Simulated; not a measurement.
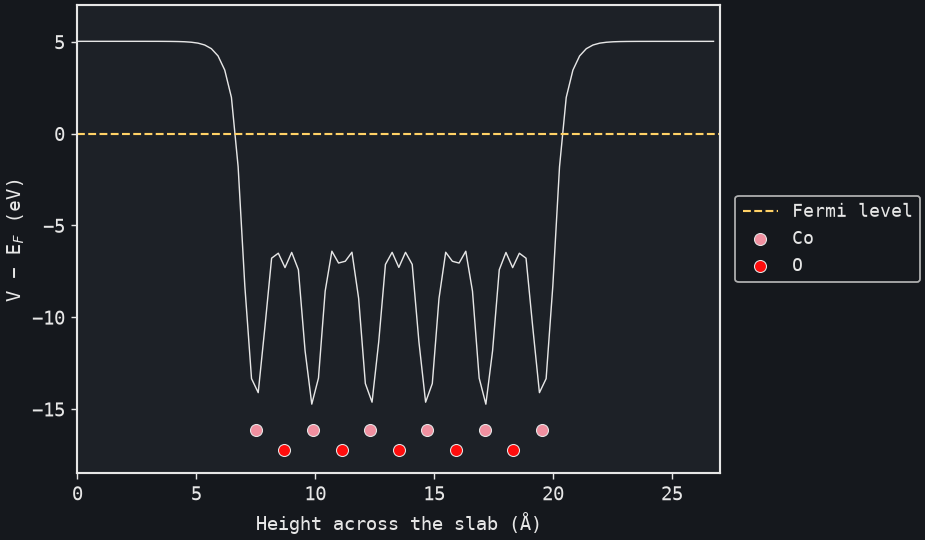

Plane-averaged electrostatic potential energy of an electron across the slab; circles at the bottom mark the heights of the atoms.

Input of the run:

```
crystal:
  lattice:
    - [2.9464519615, 0.0, 0.0]
    - [-1.4732259807, 2.5517022497, 0.0]
    - [0.0, 0.0, 27.0288397621]
  atoms:
    - { symbol: Co, position: [0.6666666667, 0.3333333333, 0.277481389], spin: 2.57 }
    - { symbol: O, position: [0.0, 0.0, 0.3219851112], spin: 0.32 }
    - { symbol: Co, position: [0.3333333333, 0.6666666667, 0.3664888334], spin: 2.57 }
    - { symbol: O, position: [0.6666666667, 0.3333333333, 0.4109925556], spin: 0.32 }
    - { symbol: Co, position: [0.0, 0.0, 0.4554962778], spin: 2.57 }
    - { symbol: O, position: [0.3333333333, 0.6666666667, 0.5], spin: 0.32 }
    - { symbol: Co, position: [0.6666666667, 0.3333333333, 0.5445037222], spin: 2.57 }
    - { symbol: O, position: [0.0, 0.0, 0.5890074444], spin: 0.32 }
    - { symbol: Co, position: [0.3333333333, 0.6666666667, 0.6335111666], spin: 2.57 }
    - { symbol: O, position: [0.6666666667, 0.3333333333, 0.6780148888], spin: 0.32 }
    - { symbol: Co, position: [0.0, 0.0, 0.722518611], spin: 2.57 }
basis:
  ecutwfc: 420
kpoints:
  mp_grid: { grid: [12, 12, 1] }
hamiltonian:
  xc: pbesol
scf:
  occupations: { method: gaussian, width: 0.1 }
output:
  forces: true
  stress: true
  eigenvalues: true
  populations: true
  write_density: true
  write_potential: true
  elf: true
  volumetric_format: npy
magnetization:
  spin_polarized: true
efield:
  axis: 3
  dipole_correction: true
  ramp_width: 0.04
```

Run as:
```bash
dft run input.yaml --threads 1 --pin off --max-ram 2560MiB --backend cpu --events-out ev --progress --plain --runs-dir out
```

> What is the work function?

The work function is 5.02 eV, the same on both faces. The two vacuum levels agree, so the slab has no net dipole along its normal.

> How thick are slab and vacuum?

The outermost atoms are 12.0 Å apart, which leaves 15.0 Å of vacuum in a cell 27.0 Å high.

The run may have settled in a state above the lowest, so this need not be the ground state. The atoms aren't at rest in this cell (largest force 0.6 eV/Å), so the relaxed material can differ.

Timing: the PBEsol single point behind this (11 atoms in its input) needed 92 s (wall time) on one thread of Intel Xeon 6975P-C (Granite Rapids), with a peak memory of 0.87 GiB. The host was shared with other jobs. The program was a development build.
